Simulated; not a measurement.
## Single-point calculation, with input and output: YTa26N27 (charge −1) (part 1 of 3)

- system: YTa26N27 (defect cell, 54 atoms in the cell, total charge −1)
- method: DFT PBE, scalar-relativistic, plane waves, PAW, spin-polarised

The structure derives from an entry of the Crystallography Open Database.

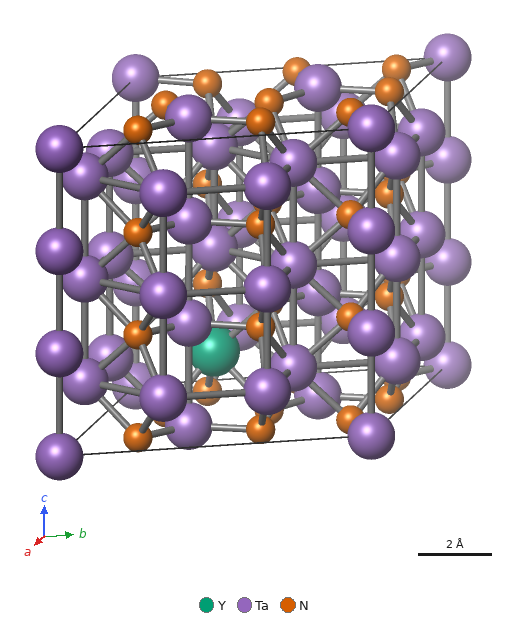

The structure as given in the input (ball-and-stick view of the cell of the calculation, seen slightly off an axis). An atom can appear more than once, as a periodic image.

### The input
```yaml
crystal:
  lattice:
    - [7.794, 4.499868, 0.0]
    - [-7.794, 4.499868, 0.0]
    - [0.0, 0.0, 8.733]
  atoms:
    - { symbol: "Y", position: [0.3336575199, 0.3341164621, 0.1666817715], spin: 0.2 }
    - { symbol: Ta, position: [0.3336585814, 0.3341131995, 0.5016350333] }
    - { symbol: Ta, position: [0.3336602603, 0.3341139593, 0.8317305756] }
    - { symbol: Ta, position: [0.6669946499, 0.0007796125, 0.1666828395] }
    - { symbol: Ta, position: [0.6669959827, 0.0007823424, 0.5002935516] }
    - { symbol: Ta, position: [0.6669977954, 0.0007847522, 0.8330736737] }
    - { symbol: Ta, position: [0.000324881, 0.6674456099, 0.1666813231] }
    - { symbol: Ta, position: [0.0003238849, 0.6674454934, 0.4997994437] }
    - { symbol: Ta, position: [0.0003288485, 0.6674504781, 0.8335641963] }
    - { symbol: Ta, position: [0.3342327036, 0.9992319907, 0.1666826944] }
    - { symbol: Ta, position: [0.3343185499, 0.9990050224, 0.5008941851] }
    - { symbol: Ta, position: [0.3343206489, 0.9990054139, 0.8324690134] }
    - { symbol: Ta, position: [0.6685418347, 0.6695677048, 0.1666814796] }
    - { symbol: Ta, position: [0.6687682561, 0.6698807855, 0.5008968234] }
    - { symbol: Ta, position: [0.6687674032, 0.6698818588, 0.8324715252] }
    - { symbol: Ta, position: [-0.0017954867, 0.3335404188, 0.1666838946] }
    - { symbol: Ta, position: [-0.0021054877, 0.3334558221, 0.5008938602] }
    - { symbol: Ta, position: [-0.0021005789, 0.3334586651, 0.8324690615] }
    - { symbol: Ta, position: [0.0005331662, 0.001042941, -0.0009312673] }
    - { symbol: Ta, position: [0.0005331495, 0.0010456285, 0.3342896603] }
    - { symbol: Ta, position: [0.0013202491, 0.0012034288, 0.6666818423] }
    - { symbol: Ta, position: [0.3337181071, 0.6672426901, -0.0009252693] }
    - { symbol: Ta, position: [0.3337159231, 0.6672395123, 0.3342980186] }
    - { symbol: Ta, position: [0.3330842841, 0.6664544789, 0.6666833442] }
    - { symbol: Ta, position: [0.6667327101, 0.3340552035, -0.0009305756] }
    - { symbol: Ta, position: [0.6667328056, 0.3340607979, 0.3342942239] }
    - { symbol: Ta, position: [0.6665734768, 0.334688676, 0.6666820754] }
    - { symbol: "N", position: [0.1315925716, 0.8692536555, 3.81613e-05] }
    - { symbol: "N", position: [0.1315906055, 0.869251536, 0.3333249583] }
    - { symbol: "N", position: [0.1311085871, 0.8689253415, 0.6666825331] }
    - { symbol: "N", position: [0.4710483449, 0.544031773, -0.0087942895], spin: 0.2 }
    - { symbol: "N", position: [0.4710521007, 0.5440307356, 0.3421608381], spin: 0.2 }
    - { symbol: "N", position: [0.465998847, 0.5379351921, 0.6666830552] }
    - { symbol: "N", position: [0.7961466614, 0.2026930946, -0.0005576036] }
    - { symbol: "N", position: [0.7961446387, 0.2026960827, 0.3339222864] }
    - { symbol: "N", position: [0.7960266308, 0.2028644658, 0.6666811866] }
    - { symbol: "N", position: [0.4061865641, 0.1967162259, -0.008788041], spin: 0.2 }
    - { symbol: "N", position: [0.4061866381, 0.1967241053, 0.3421604668], spin: 0.2 }
    - { symbol: "N", position: [0.4051424911, 0.2017752311, 0.6666809924] }
    - { symbol: "N", position: [0.7397549432, 0.8716278072, -0.0005565133] }
    - { symbol: "N", position: [0.7397592977, 0.8716307783, 0.3339184081] }
    - { symbol: "N", position: [0.7400470287, 0.8717495486, 0.6666838717] }
    - { symbol: "N", position: [0.0708723913, 0.536186539, 4.33425e-05] }
    - { symbol: "N", position: [0.0708702513, 0.5361851606, 0.3333229752] }
    - { symbol: "N", position: [0.0710211088, 0.5366685831, 0.6666805123] }
    - { symbol: "N", position: [0.1237387461, 0.2615845129, -0.0087960538], spin: 0.2 }
    - { symbol: "N", position: [0.1237403376, 0.2615936873, 0.3421517767], spin: 0.2 }
    - { symbol: "N", position: [0.1298352405, 0.2626303601, 0.6666837281] }
    - { symbol: "N", position: [0.4650863921, 0.9280181085, -0.0005559136] }
    - { symbol: "N", position: [0.4650846547, 0.9280182003, 0.3339197878] }
    - { symbol: "N", position: [0.4649140596, 0.9277316199, 0.6666844942] }
    - { symbol: "N", position: [0.7985216905, 0.5969032632, 3.95218e-05] }
    - { symbol: "N", position: [0.7985213159, 0.5969050807, 0.3333243371] }
    - { symbol: "N", position: [0.7988514535, 0.5967531778, 0.6666853864] }
magnetization:
  spin_polarized: true
total_charge: -1
basis:
  ecutwfc: 420
  fft_grid_basis: typed
kpoints:
  mp_grid: { grid: [3, 3, 2] }
hamiltonian:
  xc: pbe
  pseudopotentials: { kind: paw }
scf:
  occupations: { method: gaussian, width: 0.05 }
output:
  forces: true
  stress: false
  eigenvalues: true
  bader: true
  write_density: true
  volumetric_format: npy
  populations: true
```

Run as:
```bash
dft run input.yaml --threads 8 --pin off --max-ram 16384MiB --backend cpu --events-out ev --progress --plain --runs-dir out
```

### Log
```
Warning: the atoms were moved onto the symmetric positions of the space group found under crystal.symmetry.tolerance 1.0e-5 (fractional; no operation is sought that the atoms, as they stand in a round, miss by more than twice it, and no atom is moved by as much as it), and the run uses the moved positions. Before a round's move an operation carried an atom to 1.17e-4 Å from where it should land, the largest such distance. Atom 46 (counting from 0) moved farthest, by 7.48e-5 Å; the longest move in fractions of the cell, of whichever atom, is 0.81 of the tolerance, in 1 round. To run the atoms as typed, lower crystal.symmetry.tolerance until the operations that they miss are no longer found, or set crystal.symmetry.detect: false (a key that needs symmetry detection or time reversal refuses this as the deck is read). The positions used, in the order of the run's atom list: position: [0.33366069835555556, 0.3341143854648148, 0.16668242969444444]; position: [0.33366069835555556, 0.3341143854648148, 0.5016346585444446]; position: [0.33366069835555556, 0.3341143854648148, 0.8317302008444444]; position: [0.6669940316888889, 0.0007810521314814774, 0.16668242969444444]; position: [0.6669940316888889, 0.0007810521314815164, 0.5002923686444445]; position: [0.6669940316888889, 0.0007810521314815164, 0.8330724907444444]; position: [0.00032736502222219086, 0.6674477187981481, 0.16668242969444444]; position: [0.0003273650222222378, 0.6674477187981481, 0.4998000533944445]; position: [0.0003273650222222378, 0.6674477187981481, 0.8335648059944445]; position: [0.3342334166555556, 0.9992324689648149, 0.16668242969444444]; position: [0.3343193144555555, 0.9990067559981481, 0.5008949744611111]; position: [0.3343193144555555, 0.9990067559981481, 0.8324698849277778]; position: [0.6685426148555556, 0.6695690202648148, 0.16668242969444444]; position: [0.6687683278222222, 0.6698806310314814, 0.5008949744611111]; position: [0.6687683278222222, 0.6698806310314814, 0.8324698849277778]; position: [-0.0017939364444445008, 0.33354166716481476, 0.16668242969444444]; position: [-0.0021055472111111517, 0.33345576936481486, 0.5008949744611111]; position: [-0.002105547211111077, 0.33345576936481486, 0.8324698849277778]; position: [0.0005331315222222118, 0.0010435323981481338, -0.0009290728055555387]; position: [0.0005331315222222118, 0.0010435323981481338, 0.3342939321944445]; position: [0.0013210214888889039, 0.001200971198148162, 0.6666824296944445]; position: [0.3337174121222222, 0.6672419522981482, -0.0009290728055555457]; position: [0.3337174121222222, 0.6672419522981482, 0.3342939321944445]; position: [0.33308696095555557, 0.6664540623314815, 0.6666824296944445]; position: [0.6667315514222222, 0.33405767169814815, -0.0009290728055555937]; position: [0.6667315514222222, 0.33405767169814815, 0.3342939321944445]; position: [0.6665741126222222, 0.3346881228648148, 0.6666824296944445]; position: [0.13159016752222225, 0.8692532401481482, 4.055552777778576e-5]; position: [0.13159016752222225, 0.8692532401481482, 0.3333243038611111]; position: [0.13110794112222227, 0.8689231900314816, 0.6666824296944445]; position: [0.47105390350555554, 0.5440337681148149, -0.008792814622222183]; position: [0.47105390350555554, 0.5440337681148149, 0.34215767401111113]; position: [0.46600027685555556, 0.5379367893314815, 0.6666824296944445]; position: [0.7961436944555556, 0.20269334978148149, -0.000555989105555511]; position: [0.7961436944555556, 0.20269334978148149, 0.3339208484944444]; position: [0.7960255791888889, 0.20286368089814819, 0.6666824296944445]; position: [0.4061868758555556, 0.19672118031481484, -0.008792814622222266]; position: [0.4061868758555556, 0.19672118031481484, 0.34215767401111113]; position: [0.40514352372222223, 0.2017748069648148, 0.6666824296944445]; position: [0.7397566665722223, 0.8716313893648148, -0.0005559891055555726]; position: [0.7397566665722223, 0.8716313893648148, 0.3339208484944444]; position: [0.7400451129555555, 0.8717495046314815, 0.6666824296944445]; position: [0.07087008387222223, 0.5361849162981481, 4.055552777778576e-5]; position: [0.07087008387222223, 0.5361849162981481, 0.3333243038611111]; position: [0.07102226015555559, 0.5366671426981482, 0.6666824296944445]; position: [0.12374131570555555, 0.2615882079648148, -0.008792814622222199]; position: [0.12374131570555555, 0.2615882079648148, 0.34215767401111113]; position: [0.12983829448888892, 0.26263156009814814, 0.6666824296944445]; position: [0.46508173403888886, 0.9280184172481482, -0.000555989105555565]; position: [0.46508173403888886, 0.9280184172481482, 0.3339208484944444]; position: [0.4649114029222222, 0.9277299708648148, 0.6666824296944445]; position: [0.7985218436722222, 0.5969049999481482, 4.055552777778576e-5]; position: [0.7985218436722222, 0.5969049999481482, 0.3333243038611111]; position: [0.7988518937888889, 0.5967528236648149, 0.6666824296944445]; The lattice was moved too: crystal.lattice keeps the space group found at crystal.symmetry.tolerance 1.0e-5 only nearly: the operation that it misses by the most changes a squared length by the fraction 7.45e-10. The run uses the lattice that is a stretch of the typed one, with no rotation, onto the one that keeps every operation to a double's rounding (on a very oblique basis the stretch itself rounds by more); the deck's lattice vector that moved farthest moved by 1.94e-9 Å. To run the lattice as typed, set crystal.symmetry.detect: false, as for the atoms. crystal.lattice made exact, in Å and degrees: [[7.794000001676674, 4.499867999031972, 0.0], [-7.794000001676674, 4.499867999031972, 0.0], [0.0, 0.0, 8.733]]. Pasted over the deck's crystal.lattice, beside positions in fractional coordinates, it runs the same cell (given as lengths and angles, that cell in the form's own orientation, a rigid turn of the misfit's size from the one run here, for which a checkpoint.post_process_only pass over this run's state can be refused: where this run relaxes nothing, give such a pass this deck's own crystal.lattice, as typed; behind a relaxation, as crystal.lattice, the state's own cell, identity.cell in its checkpoint.json), and a matrix so pasted ends this notice, except on a very skew basis of the lattice, where the rounding of the pasted numbers themselves can read as a misfit: the cell is then moved again, and that move is told again. The lattice as run is in this notice's lattice.as_run_ang field (Run.prep()["deck_notices"] in Python, the deck_notice line of an events file, deck_notices of dft run --dry-run=json, or deck_notices in record.json in the deck's checkpoint.write directory).
Engine: dft, aarch64-unknown-linux-gnu
Pseudopotentials: kind: paw
Pseudopotential: Y, paw, valence charge 11, recommended cutoff 420 eV (normal), Y.paw
Pseudopotential: Ta, paw, valence charge 13, recommended cutoff 420 eV (normal), Ta.paw
Pseudopotential: N, paw, valence charge 5, recommended cutoff 420 eV (normal), N.paw
Functional definition: PBE
  parameter kappa = 0.804
  parameter beta = 0.06672455060314922
  exchange = pbe_x(kappa = kappa, mu = beta*pi^2/3)
  correlation = pbe_c(beta = beta)
Crystal: 54 atoms, lattice volume = 612.567 Å³
Basis set: ecut = 420 eV, 11897 PW (Γ), exchange–correlation on 128×128×120 points (8 copies of the dense FFT grid, shifted against one another)
Bands: 298, of which v1, the nominal top of the filled ones, is band 243 counted from 1 (242 counted from 0)
Symmetry: 6 space group operations
Space group: P-6 (ITA 174), of the structure as read, at distance tolerance 8.5e-5 Å
Magnetic group: BNS 174.133 (UNI 1363), of the structure as read, at distance tolerance 8.5e-5 Å
k-points: 6 of 18 (time reversal used)
Non-local potential: Y, projectors of the file, l = 0: 3, l = 1: 2, l = 2: 2, l = 3: 1
Non-local potential: Ta, projectors of the file, l = 0: 3, l = 1: 2, l = 2: 2, l = 3: 1
Non-local potential: N, projectors of the file, l = 0: 2, l = 1: 2, l = 2: 1
PAW form: soft (Blöchl's): semilocal exchange-correlation on the pseudo side does not see the compensation charge
PAW one-centre angular grid: Y, 590 points (default); XC on 64 Gauss nodes
PAW one-centre angular grid: Ta, 590 points (default); XC on 64 Gauss nodes
PAW one-centre angular grid: N, 110 points (default); XC on 64 Gauss nodes
Initial density: superposition of atomic densities (chi_scale 0.1, normalization cell, long waves kept (reshape's long-wave potential 0.06 eV rms))
Starting moments: Σ|m| = 1.4 μB on 7 of 54 sites
Initial wavefunctions: pseudopotential atomic-orbital guess
Functional: x = pbe(κ = 0.804, μ = 0.2195149727645171), c = pbe(β = 0.06672455060314922)
SCF iter   1: F=—  HF=-272473.604420 eV  |F-HF|=—  |Δ(HF+E_count)|=         —  Δρ=3.41e-2 (↑3.35e-2 ↓3.41e-2)  dr2=3.95e1  dr2_m=1.15e-1  M=0.022 μB ∫|m|=0.172 μB  β_m=0.30  ethr=3.10e-3  ⟨swp⟩=6.0  Hψ=13535  notcnv=0  defer=66
Mixer restart at iter 1: flushing history
preconditioner: auto → Kerker (q_TF=auto, 2.624 Å⁻¹)  [metal: Δε(μ)=0.064 eV  Ē_g=10.187 eV  σ=0.050 eV  W_gap=0.49  n_scr=198 (ndim 8)  ℏωp=24.9 eV  f_vac=0.000  D(μ)=12.16/eV (n_scr^D=70)]
spin=Collinear: Kerker preconditioning applied to the charge; magnetization (m = ρ↑ − ρ↓) channel mixes plain (no charge-response kernel on spin).
SCF iter   2: F=—  HF=-272481.848717 eV  |F-HF|=—  |Δ(HF+E_count)|=    8.24e0  Δρ=2.29e-2 (↑2.16e-2 ↓2.29e-2)  dr2=1.71e1  dr2_m=5.87e-2  M=0.036 μB ∫|m|=0.140 μB  β_m=0.52  ethr=3.10e-3  ⟨swp⟩=2.3  Hψ=5309  notcnv=0  defer=545
SCF iter   3: F=—  HF=-272498.008356 eV  |F-HF|=—  |Δ(HF+E_count)|=    1.62e1  Δρ=9.41e-3 (↑8.74e-3 ↓9.41e-3)  dr2=4.56e0  dr2_m=5.00e-3  M=0.019 μB ∫|m|=0.073 μB  β_m=0.76  ethr=3.10e-3  ⟨swp⟩=2.5  Hψ=5216  notcnv=0  defer=566
SCF iter   4: F=—  HF=-272498.619373 eV  |F-HF|=—  |Δ(HF+E_count)|=   6.11e-1  Δρ=2.41e-3 (↑2.41e-3 ↓2.34e-3)  dr2=4.80e-1  dr2_m=3.23e-5  M=0.002 μB ∫|m|=0.015 μB  β_m=0.88  ethr=9.40e-4  ⟨swp⟩=2.5  Hψ=5400  notcnv=0  defer=594
SCF iter   5: F=—  HF=-272498.743725 eV  |F-HF|=—  |Δ(HF+E_count)|=   1.24e-1  Δρ=7.70e-4 (↑7.70e-4 ↓7.67e-4)  dr2=2.55e-2  dr2_m=9.68e-7  M=0.001 μB ∫|m|=0.004 μB  β_m=0.87  ethr=9.90e-5  ⟨swp⟩=2.0  Hψ=5016  notcnv=0  defer=594
SCF iter   6: F=—  HF=-272498.740637 eV  |F-HF|=—  |Δ(HF+E_count)|=   3.09e-3  Δρ=3.34e-4 (↑3.34e-4 ↓3.34e-4)  dr2=4.18e-3  dr2_m=4.10e-7  M=0.000 μB ∫|m|=0.002 μB  β_m=0.88  ethr=5.26e-6  ⟨swp⟩=2.0  Hψ=5192  notcnv=0  defer=594
SCF iter   7: F=—  HF=-272498.740107 eV  |F-HF|=—  |Δ(HF+E_count)|=   5.30e-4  Δρ=1.32e-4 (↑1.32e-4 ↓1.31e-4)  dr2=5.95e-4  dr2_m=2.71e-8  M=0.000 μB ∫|m|=0.001 μB  β_m=0.84  ethr=8.62e-7  ⟨swp⟩=2.0  Hψ=5196  notcnv=0  defer=594
SCF iter   8: F=—  HF=-272498.740105 eV  |F-HF|=—  |Δ(HF+E_count)|=   2.01e-6  Δρ=3.41e-5 (↑3.41e-5 ↓3.34e-5)  dr2=3.88e-5  dr2_m=4.38e-9  M=0.000 μB ∫|m|=0.000 μB  β_m=0.92  ethr=1.23e-7  ⟨swp⟩=2.0  Hψ=5180  notcnv=0  defer=594
SCF iter   9: F=—  HF=-272498.740084 eV  |F-HF|=—  |Δ(HF+E_count)|=   2.02e-5  Δρ=1.34e-5 (↑1.29e-5 ↓1.34e-5)  dr2=5.53e-6  dr2_m=8.12e-10  M=0.000 μB ∫|m|=0.000 μB  β_m=0.93  ethr=8.01e-9  ⟨swp⟩=2.0  Hψ=5180  notcnv=0  defer=594
SCF iter  10: F=—  HF=-272498.740085 eV  |F-HF|=—  |Δ(HF+E_count)|=   9.50e-7  Δρ=3.16e-6 (↑3.14e-6 ↓3.16e-6)  dr2=4.19e-7  dr2_m=1.74e-11  M=-0.000 μB ∫|m|=0.000 μB  β_m=0.96  ethr=1.14e-9  ⟨swp⟩=2.0  Hψ=5183  notcnv=0  defer=594
SCF iter  11: F=-272498.740085 eV  HF=-272498.740085 eV  |F-HF|=2.15e-8  |Δ(HF+E_count)|=   1.02e-8  Δρ=1.16e-6 (↑1.16e-6 ↓1.14e-6)  dr2=3.78e-8  dr2_m=4.01e-12  M=-0.000 μB ∫|m|=0.000 μB  ethr=2.06e-11  ⟨swp⟩=10.8  Hψ=19121  notcnv=0
SCF 1 converged in 11 iterations: F = -272498.740085 eV  dr2 = 3.78e-8
  greatest PAW one-centre occupation: 1.000 electrons in one spin orbital (limit 2), on the Ta atom at site 26 (counted from 0), in its partial waves of l = 0
```

Timing: the run behind this (54 atoms in its input) needed 2.5 min (wall time) on 8 threads of Arm Neoverse V2, with a peak memory of 6.9 GiB. The host was shared with other jobs. The program was a development build.
